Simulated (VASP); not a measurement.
# Which native defect does TiSi2 form most easily?, part 3 of 6

Wanted: a map of the native defects of TiSi2, all in one supercell and at one level. The start is a computed cell from the Materials Project.

VASP 6.6.1, plane waves and PAW; the level of theory is named at each step.

So far. Step 2 (The host at zero pressure): The run ended after 6 ionic steps, 0.062 eV below its first step, once forces and stress met EDIFFG = -0.02. Step 3 (The perfect supercell): The host is treated as a metal, as its relaxation found a gap under 0.3 eV or none, and only the neutral defect is run.

### 4. Reference Si

This step: LDA; plane waves and PAW (Si) (VASP 6.6.1).

System of this step: Si. Symmetry: Fd-3m, No. 227, cubic system. Conventional cell: a = 5.430 Å, b = 5.430 Å, c = 5.430 Å, α = 90.00°, β = 90.00°, γ = 90.00°. Nearest to Si lie 4 Si at 2.35 Å.

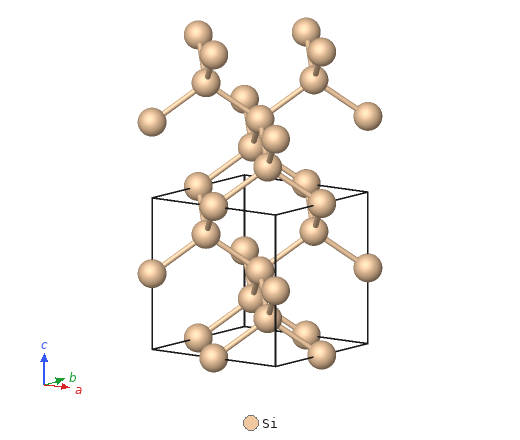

The cell of this step (silicon light orange). 1×1×2 conventional cells are drawn. Some periodic images of atoms are drawn too.

The reference for Si is its crystal, relaxed at the cutoff of the large cell.

INCAR reads:

```
SYSTEM = Si
PREC = Normal
ENCUT = 300
EDIFF = 1E-05
NELM = 120
ISMEAR = 0
SIGMA = 0.1
LREAL = Auto
ALGO = Fast
GGA = CA
NBANDS = 10
LORBIT = 11
LWAVE = .FALSE.
LCHARG = .FALSE.
KPAR = 8
IBRION = 2
NSW = 25
ISIF = 3
EDIFFG = -0.02
POTIM = 0.4
```

POSCAR reads:

```
Si
1.0
    0.0000000000      2.7150000000      2.7150000000
    2.7150000000      0.0000000000      2.7150000000
    2.7150000000      2.7150000000      0.0000000000
Si
2
Direct
    0.0000000000      0.0000000000      0.0000000000
    0.2500000000      0.2500000000      0.2500000000
```

KPOINTS reads:

```
Automatic mesh
0
Gamma
9 9 9
0 0 0
```

PAW data sets: Si (LDA family, release 64).

On the command line:

```console
$ mpirun -np 8 vasp_std
```

Log:

```text
[banner, memory and clock lines left out]
running    8 mpi-ranks, on    1 nodes
 distrk:  each k-point on    1 cores,    8 groups
 distr:  one band on    1 cores,    1 groups

 POSCAR found type information on POSCAR Si
 POSCAR found :  1 types and       2 ions
 [... a notice as in an earlier step ...]

|                                                                             |
|               ----> ADVICE to this user running VASP <----                  |
|                                                                             |
|     You have a (more or less) 'small supercell' and for smaller cells       |
|     it is recommended to use the reciprocal-space projection scheme!        |
|     The real-space optimization is not efficient for small cells and it     |
|     is also less accurate ...                                               |
|     Therefore, set LREAL=.FALSE. in the INCAR file.                         |
|                                                                             |

 LDA part: xc-table for (Slater(with rela. corr.)+CA(PZ))
 , standard interpolation
 POSCAR, INCAR and KPOINTS ok, starting setup
 FFT: planning ... GRIDC
 FFT: planning ... GRID_SOFT
 FFT: planning ... GRID
 WAVECAR not read
 entering main loop
       N       E                     dE             d eps       ncg     rms          rms(c)
DAV:   1     0.299667527613E+00    0.29967E+00   -0.24430E+03   700   0.401E+02
DAV:   2    -0.118508725291E+02   -0.12151E+02   -0.11640E+02  1018   0.690E+01
DAV:   3    -0.121706222727E+02   -0.31975E+00   -0.31897E+00   888   0.986E+00
DAV:   4    -0.121727944420E+02   -0.21722E-02   -0.21719E-02   886   0.977E-01
DAV:   5    -0.121728084043E+02   -0.13962E-04   -0.13962E-04   868   0.681E-02    0.510E+00
RMM:   6    -0.119934022976E+02    0.17941E+00   -0.59277E-02   700   0.121E+00    0.306E+00
RMM:   7    -0.119113003053E+02    0.82102E-01   -0.11943E-01   700   0.180E+00    0.247E-01
RMM:   8    -0.119117097814E+02   -0.40948E-03   -0.69650E-03   700   0.570E-01    0.879E-02
RMM:   9    -0.119117579990E+02   -0.48218E-04   -0.12896E-03   700   0.240E-01    0.872E-02
RMM:  10    -0.119117863144E+02   -0.28315E-04   -0.22325E-04   700   0.114E-01    0.388E-02
RMM:  11    -0.119117939458E+02   -0.76314E-05   -0.56702E-05   687   0.549E-02
   1 F= -.11911794E+02 E0= -.11911793E+02  d E =-.119118E+02
 curvature:   0.00 expect dE= 0.000E+00 dE for cont linesearch  0.000E+00
 trial: gam= 0.00000 g(F)=  0.224E-44 g(S)=  0.933E-02 ort = 0.000E+00 (trialstep = 0.100E+01)
 search vector abs. value=  0.933E-02
 bond charge predicted
       N       E                     dE             d eps       ncg     rms          rms(c)
DAV:   1    -0.119179867107E+02   -0.62004E-02   -0.11565E-01   802   0.158E+00    0.297E-01
RMM:   2    -0.119155458128E+02    0.24409E-02   -0.18105E-03   700   0.267E-01    0.177E-01
RMM:   3    -0.119144213864E+02    0.11244E-02   -0.15996E-03   700   0.215E-01    0.270E-02
RMM:   4    -0.119144270661E+02   -0.56798E-05   -0.13252E-04   700   0.864E-02    0.313E-02
RMM:   5    -0.119144252959E+02    0.17702E-05   -0.15063E-05   556   0.320E-02
   2 F= -.11914425E+02 E0= -.11914423E+02  d E =-.263135E-02
 trial-energy change:   -0.002631  1 .order   -0.002897   -0.009332    0.003537
 step:   0.6991(harm=  0.7252)  dis= 0.00000  next Energy=   -11.914965 (dE=-0.317E-02)
 bond charge predicted
       N       E                     dE             d eps       ncg     rms          rms(c)
DAV:   1    -0.119153244781E+02   -0.89741E-03   -0.10587E-02   780   0.474E-01    0.924E-02
RMM:   2    -0.119151040508E+02    0.22043E-03   -0.15742E-04   700   0.795E-02    0.559E-02
RMM:   3    -0.119150020944E+02    0.10196E-03   -0.14395E-04   700   0.643E-02    0.709E-03
RMM:   4    -0.119150025960E+02   -0.50153E-06   -0.11506E-05   538   0.254E-02
   3 F= -.11915003E+02 E0= -.11915001E+02  d E =-.320865E-02
 curvature:  -0.36 expect dE=-0.112E-06 dE for cont linesearch -0.112E-06
 trial: gam= 0.00000 g(F)=  0.499E-44 g(S)=  0.312E-06 ort =-0.540E-04 (trialstep = 0.940E+00)
 search vector abs. value=  0.312E-06
 reached required accuracy - stopping structural energy minimisation
```

Wall time 1.6 s (8 MPI ranks of AMD EPYC 7R43, shared host); peak memory 0.61 GiB.

OUTCAR, selected parts (step 4):

```text
  LATTYP: Found a face centered cubic cell.
 ALAT       =     5.4300000000

 Subroutine GETGRP returns: Found 48 space group operations
 (whereof 24 operations were pure point group operations)

The static configuration has the point symmetry T_d .
 The point group associated with its full space group is O_h .

 Found     35 irreducible k-points:

   k-points           NKPTS =     35   k-points in BZ     NKDIM =     35   number of bands    NBANDS=     10

   dimension x,y,z NGX =    16 NGY =   16 NGZ =   16
   dimension x,y,z NGXF=    32 NGYF=   32 NGZF=   32

   ENCUT  =  300.0 eV  22.05 Ry    4.70 a.u.   5.42  5.42  5.42*2*pi/ulx,y,z

   NELECT =       8.0000    total number of electrons

 E-fermi :   6.1633

 k-point     1 :       0.0000    0.0000    0.0000
  band No.  band energies     occupation
      1      -6.1306      2.00000
      2       5.9456      1.99793
      3       5.9456      1.99793
      4       5.9456      1.99793
      5       8.4786      0.00000
      6       8.4786      0.00000
      7       8.4786      0.00000
      8       9.3438      0.00000
      9      13.7114      0.00000
    ...

 k-point     2 :       0.1111    0.0000    0.0000
  band No.  band energies     occupation
      1      -5.9668      2.00000
      2       4.5828      2.00000
      3       5.7013      2.00000
      4       5.7013      2.00000
      5       8.4597      0.00000
      6       8.8328      0.00000
      7       8.8328      0.00000
      8      10.4386      0.00000
      9      13.2590      0.00000
    ...

  Total        0.0023216      0.0023216      0.0023216      0.0000000      0.0000000      0.0000000
  in kB        0.0944564      0.0944564      0.0944564      0.0000000      0.0000000      0.0000000
  external PRESSURE =       0.0944564 kB  Pullay stress =       0.0000000 kB

  energy-cutoff  :      300.00
  volume of cell :       39.38
      direct lattice vectors                 reciprocal lattice vectors
    -0.000000000  2.700295603  2.700295603    -0.185164913  0.185164913  0.185164913
     2.700295603  0.000000000  2.700295603     0.185164913 -0.185164913  0.185164913
     2.700295603  2.700295603  0.000000000     0.185164913  0.185164913 -0.185164913

 POSITION                                       TOTAL-FORCE (eV/Angst)
 -----------------------------------------------------------------------------------
      0.00000      0.00000      0.00000        -0.000000     -0.000000     -0.000000
      1.35015      1.35015      1.35015         0.000000      0.000000      0.000000
 -----------------------------------------------------------------------------------
    total drift:                                0.000000      0.000000      0.000000

  FREE ENERGIE OF THE ION-ELECTRON SYSTEM (eV)
  ---------------------------------------------------
  free  energy   TOTEN  =       -11.9150025960 eV

  energy  without entropy=      -11.9149984323  energy(sigma->0) =      -11.91500051

 total charge
# of ion       s       p       d       tot
------------------------------------------
    1        0.759   0.961   0.000   1.720
    2        0.759   0.961   0.000   1.720
--------------------------------------------------
tot          1.518   1.922   0.000   3.439

[... 1 part as in an earlier step ...]

[... 7 further parts left out ...]
```

The gap is read on the k-mesh alone, so it is an upper bound where the band edges lie off the mesh. The run keeps the 48 symmetry operations of its start, so it cannot find a distortion of lower symmetry.

Step by step:

```tsv
step	energy less that of the first step (eV)	largest force (eV/Å)	pressure (GPa)	volume (Å³)
1	0.0000	0.0000	-1.61	40.03
2	-0.0026	0.0000	0.62	39.10
3	-0.0032	0.0000	0.01	39.38
```

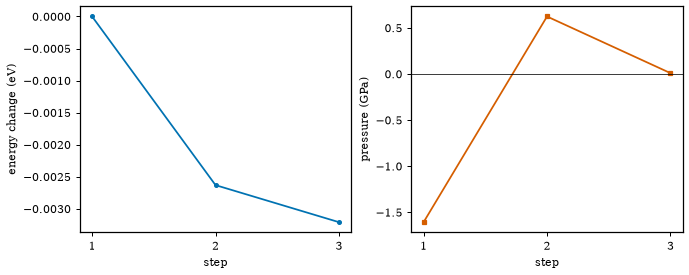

Energy and pressure along the relaxation.

```tsv
conventional cell, symmetrised	before	after	change
a (Å)	5.430	5.401	-0.5 %
b (Å)	5.430	5.401	-0.5 %
c (Å)	5.430	5.401	-0.5 %
volume (Å³/atom)	20.01	19.69	-1.6 %
```

Final coordinates:

```cif
data_structure
_symmetry_space_group_name_H-M 'P 1'
_symmetry_Int_Tables_number 1
_cell_length_a 3.8188
_cell_length_b 3.8188
_cell_length_c 3.8188
_cell_angle_alpha 60.000
_cell_angle_beta 60.000
_cell_angle_gamma 60.000
_cell_volume 39.38
loop_
_atom_site_label
_atom_site_type_symbol
_atom_site_fract_x
_atom_site_fract_y
_atom_site_fract_z
_atom_site_occupancy
Si1 Si 0.00000 0.00000 0.00000 1
Si2 Si 0.25000 0.25000 0.25000 1
```

Numbers from this step:

```yaml
electronic_cycles: 20
electrons: 8
free_energy_toten: -11.92 eV
fermi_energy: 6.163 eV
metallic: no
gap_on_the_k_mesh: 0.4497 eV
least_direct_gap_on_the_k_mesh: 2.533 eV
```

The run ended after 3 ionic steps, 0.003 eV below its first step, once forces and stress met EDIFFG = -0.02.

Energy at zero smearing: -11.91500 eV.

### 5. Reference Ti

This step: LDA; plane waves and PAW (Ti) (VASP 6.6.1).

System of this step: Ti. It takes space group P6_3/mmc (No. 194, hexagonal). Conventional cell: a = 2.950 Å, b = 2.950 Å, c = 4.685 Å, α = 90.00°, β = 90.00°, γ = 120.00°. Ti has 12 Ti at 2.90 to 2.95 Å nearest.

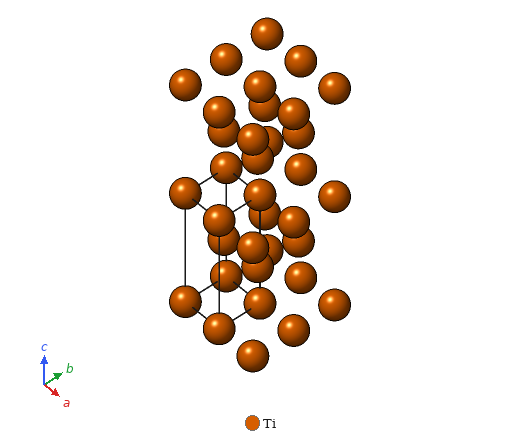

The cell of this step (titanium orange). 2×2×2 cells are drawn. Some periodic images of atoms are drawn too.

The reference for Ti is its crystal, relaxed at the cutoff of the large cell.

Edit INCAR of step 4 so:

```diff
@@ -1,2 +1,2 @@
-SYSTEM = Si
+SYSTEM = Ti
 PREC = Normal
@@ -5,3 +5,3 @@
 NELM = 120
-ISMEAR = 0
+ISMEAR = 1
 SIGMA = 0.1
@@ -11,2 +11,3 @@
 NBANDS = 10
+LASPH = .TRUE.
 LORBIT = 11
```

POSCAR reads:

```
Ti
1.0
    2.9500000000      0.0000000000      0.0000000000
   -1.4750000000      2.5547749412      0.0000000000
    0.0000000000      0.0000000000      4.6846000000
Ti
2
Direct
    0.0000000000      0.0000000000      0.0000000000
    0.3333333333      0.6666666667      0.5000000000
```

KPOINTS reads:

```
Automatic mesh
0
Gamma
10 10 6
0 0 0
```

The projector-augmented-wave data sets are Ti (LDA family, release 64).

On the command line:

```console
$ mpirun -np 8 vasp_std
```

Log:

```text
[banner, memory and clock lines left out]
running    8 mpi-ranks, on    1 nodes
 distrk:  each k-point on    1 cores,    8 groups
 distr:  one band on    1 cores,    1 groups

 POSCAR found type information on POSCAR Ti
 POSCAR found :  1 types and       2 ions
 [... a notice as in an earlier step ...]

 [... a notice as in an earlier step ...]

 LDA part: xc-table for (Slater(with rela. corr.)+CA(PZ))
 , standard interpolation
 POSCAR, INCAR and KPOINTS ok, starting setup
 FFT: planning ... GRIDC
 FFT: planning ... GRID_SOFT
 FFT: planning ... GRID
 WAVECAR not read
 entering main loop
       N       E                     dE             d eps       ncg     rms          rms(c)
DAV:   1     0.424442452012E+01    0.42444E+01   -0.23492E+03  1120   0.456E+02
DAV:   2    -0.183326462749E+02   -0.22577E+02   -0.21637E+02  1138   0.948E+01
DAV:   3    -0.192206870822E+02   -0.88804E+00   -0.86881E+00  1596   0.203E+01
DAV:   4    -0.192313191413E+02   -0.10632E-01   -0.10605E-01  1356   0.200E+00
DAV:   5    -0.192313605404E+02   -0.41399E-04   -0.41396E-04  1418   0.108E-01    0.152E+01
RMM:   6    -0.171213290633E+02    0.21100E+01   -0.40639E+00  1120   0.198E+01    0.367E+00
RMM:   7    -0.169177449544E+02    0.20358E+00   -0.18572E+00  1120   0.867E+00    0.117E+00
RMM:   8    -0.169232520546E+02   -0.55071E-02   -0.29246E-01  1120   0.560E+00    0.766E-01
RMM:   9    -0.169286511844E+02   -0.53991E-02   -0.12194E-01  1125   0.221E+00    0.480E-01
RMM:  10    -0.169265630606E+02    0.20881E-02   -0.34444E-02  1120   0.192E+00    0.896E-02
RMM:  11    -0.169271344986E+02   -0.57144E-03   -0.63282E-03  1133   0.315E-01    0.400E-02
RMM:  12    -0.169271356124E+02   -0.11138E-05   -0.27382E-04  1090   0.114E-01    0.356E-02
RMM:  13    -0.169271190442E+02    0.16568E-04   -0.91566E-05  1105   0.790E-02    0.843E-03
RMM:  14    -0.169271211214E+02   -0.20772E-05   -0.15541E-05   835   0.241E-02
   1 F= -.16927121E+02 E0= -.16926442E+02  d E =-.169271E+02
 curvature:   0.00 expect dE= 0.000E+00 dE for cont linesearch  0.000E+00
 trial: gam= 0.00000 g(F)=  0.475E-48 g(S)=  0.363E+00 ort = 0.000E+00 (trialstep = 0.100E+01)
 search vector abs. value=  0.363E+00
 bond charge predicted
       N       E                     dE             d eps       ncg     rms          rms(c)
DAV:   1    -0.171438181929E+02   -0.21670E+00   -0.96195E+00  1120   0.325E+01    0.503E+00
RMM:   2    -0.170543230446E+02    0.89495E-01   -0.11568E-01  1120   0.327E+00    0.201E+00
RMM:   3    -0.170360281056E+02    0.18295E-01   -0.63377E-02  1120   0.156E+00    0.237E-01
RMM:   4    -0.170358123270E+02    0.21578E-03   -0.10709E-02  1121   0.103E+00    0.352E-01
RMM:   5    -0.170378654594E+02   -0.20531E-02   -0.10820E-02  1140   0.775E-01    0.625E-01
RMM:   6    -0.170361760117E+02    0.16894E-02   -0.64716E-03  1120   0.914E-01    0.121E-01
RMM:   7    -0.170361726884E+02    0.33232E-05   -0.35378E-04  1118   0.111E-01    0.372E-02
RMM:   8    -0.170361769058E+02   -0.42173E-05   -0.43953E-05   940   0.437E-02
   2 F= -.17036177E+02 E0= -.17036162E+02  d E =-.109056E+00
[...]
3 F= -.17062410E+02 E0= -.17062167E+02  d E =-.135289E+00
[...]
4 F= -.17062359E+02 E0= -.17062106E+02  d E =-.135238E+00
[...]
5 F= -.17062649E+02 E0= -.17062422E+02  d E =-.289779E-03
 trial-energy change:   -0.000290  1 .order   -0.000291   -0.000366   -0.000217
 step:   2.3033(harm=  2.3033)  dis= 0.00000  next Energy=   -17.062808 (dE=-0.448E-03)
 bond charge predicted
       N       E                     dE             d eps       ncg     rms          rms(c)
DAV:   1    -0.170628718437E+02   -0.21370E-03   -0.13484E-02  1120   0.712E-01    0.470E-02
RMM:   2    -0.170628182010E+02    0.53643E-04   -0.55883E-05  1061   0.675E-02    0.245E-02
RMM:   3    -0.170627984959E+02    0.19705E-04   -0.22663E-05   879   0.306E-02    0.267E-03
RMM:   4    -0.170627985104E+02   -0.14502E-07   -0.20058E-06   630   0.104E-02
   6 F= -.17062799E+02 E0= -.17062587E+02  d E =-.439243E-03
 curvature:  -1.11 expect dE=-0.833E-04 dE for cont linesearch -0.423E-06
 trial: gam=-0.05732 g(F)=  0.149E-48 g(S)=  0.751E-04 ort =-0.120E-04 (trialstep = 0.121E+01)
 search vector abs. value=  0.777E-04
 reached required accuracy - stopping structural energy minimisation
```

Wall time 4 s (8 MPI ranks); peak memory 0.65 GiB.

OUTCAR, selected parts (step 5):

```text
   k-points           NKPTS =     56   k-points in BZ     NKDIM =     56   number of bands    NBANDS=     10

   ENCUT  =  300.0 eV  22.05 Ry    4.70 a.u.   4.17  4.17  6.62*2*pi/ulx,y,z

   NELECT =       8.0000    total number of electrons

 E-fermi :   3.5110

 k-point     1 :       0.0000    0.0000    0.0000
  band No.  band energies     occupation
      1      -2.7328      2.00000
      2       0.6412      2.00000
      3       4.2870     -0.00000
      4       4.2870     -0.00000
      5       4.4794     -0.00000
      6       4.6747     -0.00000
      7       4.8648     -0.00000
    ...

  Total       -0.0380872     -0.0380872     -0.0314497      0.0000000      0.0000000      0.0000000
  in kB       -1.9151421     -1.9151421     -1.5813875      0.0000000      0.0000000      0.0000000
  external PRESSURE =      -1.8038906 kB  Pullay stress =       0.0000000 kB

 POSITION                                       TOTAL-FORCE (eV/Angst)
 -----------------------------------------------------------------------------------
     -0.00000      0.00000      0.00000        -0.000000      0.000000      0.000000
     -0.00000      1.65155      2.24812         0.000000     -0.000000      0.000000
 -----------------------------------------------------------------------------------
    total drift:                               -0.000000      0.000000     -0.000000

  FREE ENERGIE OF THE ION-ELECTRON SYSTEM (eV)
  ---------------------------------------------------
  free  energy   TOTEN  =       -17.0627985104 eV

  energy  without entropy=      -17.0621627301  energy(sigma->0) =      -17.06258658

[... 1 part as in an earlier step ...]

[... 15 further parts left out ...]
```

CONTCAR:

```
Ti
   1.00000000000000
     2.8605767226479979    0.0000000000000000    0.0000000000000000
    -1.4302883613239989    2.4773321113202336    0.0000000000000000
    -0.0000000000000000    0.0000000000000000    4.4962481471538736
  Ti
     2
Direct
     0.0000000000000000    0.0000000000000000    0.0000000000000000
     0.3333333332999970    0.6666666667000030    0.5000000000000000
```

After so large a change of volume the plane waves of the start cell no longer fit, so the final stress carries a basis-set error. The run keeps the 24 symmetry operations of its start, so it cannot find a distortion of lower symmetry.

Step by step:

```tsv
step	energy less that of the first step (eV)	largest force (eV/Å)	pressure (GPa)	volume (Å³)
1	0.0000	0.0000	-11.36	35.31
2	-0.1091	0.0000	6.41	30.43
3	-0.1353	0.0000	0.02	31.80
4	-0.1352	0.0000	-0.30	31.87
5	-0.1355	0.0000	-0.21	31.87
6	-0.1357	0.0000	-0.18	31.86
```

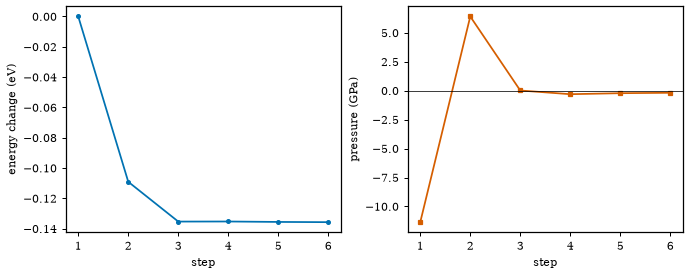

Energy and pressure along the relaxation.

```tsv
conventional cell, symmetrised	before	after	change
a (Å)	2.950	2.861	-3.0 %
b (Å)	2.950	2.861	-3.0 %
c (Å)	4.685	4.496	-4.0 %
volume (Å³/atom)	17.65	15.93	-9.8 %
```

Final coordinates:

```
Ti
1.0
     2.86058    0.00000    0.00000
    -1.43029    2.47733    0.00000
     0.00000    0.00000    4.49625
Ti
2
Direct
  0.00000 0.00000 0.00000
  0.33333 0.66667 0.50000
```

This step gave:

| Quantity | Value |
| --- | --- |
| electronic cycles | 39 |
| free energy (TOTEN) | -17.06 eV |
| energy at zero smearing | -17.06 eV |
| Fermi energy | 3.511 eV |
| metallic | yes |

The run ended after 6 ionic steps, 0.136 eV below its first step, once forces and stress met EDIFFG = -0.02.

Energy at zero smearing: -17.06259 eV.

(Continued in part 4 of 6.)

[Lines on the potential files, build, host, timing and source positions are cut from VASP's logs without a mark.]

[Logs are printed without paths, hosts, clocks, repeated set-up lines and the standing remarks that a program may print on its own settings, such as how far it seeks lower states.]

[Hosts, paths, dates, database ids (printed as entryN), source tags and the programs' standing remarks are cut or masked in the printed files.]

[Runs that stopped without an error message from VASP are left out.]

[In band tables of VASP the shares of atoms and orbitals are scaled to a sum of 1 inside the atoms' spheres.]
